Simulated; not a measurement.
# Bands of GaSe along high-symmetry lines, by element

A single layer of GaSe with a hexagonal cell, 4.8 Å from its lowest to its highest nuclei; a = 3.814 Å in the plane. Calculated with the PBE functional and spin–orbit coupling (a plane-wave cutoff of 420 eV and 12 × 12 × 1 k-points). The size of the dots shows how much of each state lies on each element, as shares of the weight projected on atoms.

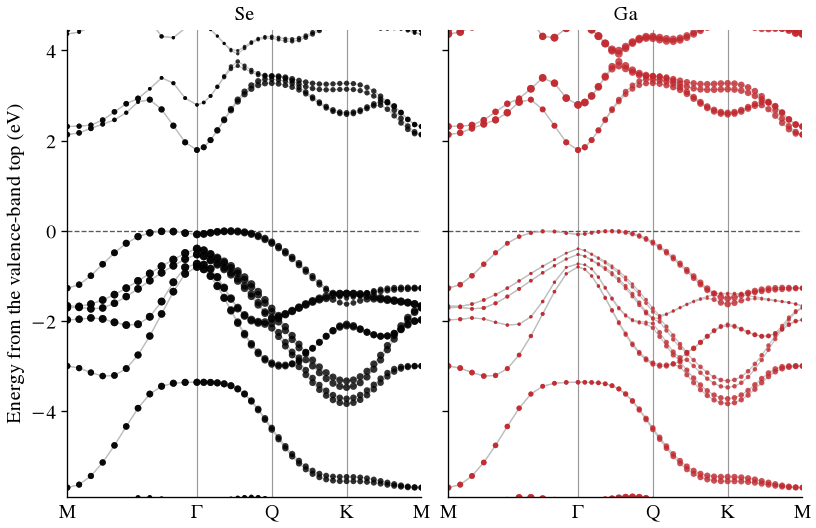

At the valence-band top, between Γ and Q (about 45 % of the way from Γ), 77 % of the weight lies on Se and 23 % on Ga. At the conduction-band bottom, at Γ, 52 % of the weight lies on Ga and 48 % on Se. Along this path the valence-band top lies between Γ and Q (about 45 % of the way from Γ) and the conduction-band bottom at Γ. That makes an indirect gap of 1.79 eV. Vertical transitions start at 1.87 eV, at Γ. Another maximum, between Γ and M (about 27 % of the way from Γ), lies only 11 meV lower. PBE as a rule gives too small a gap, so the measured one is probably larger.

The run (SCF, fields at the nuclei and bands, PBE, spin-orbit, GaSe, 4 atoms, k-mesh 12×12×1, cutoff 420 eV) took 1.9 min on 4 threads of Arm Neoverse V1, shared host.
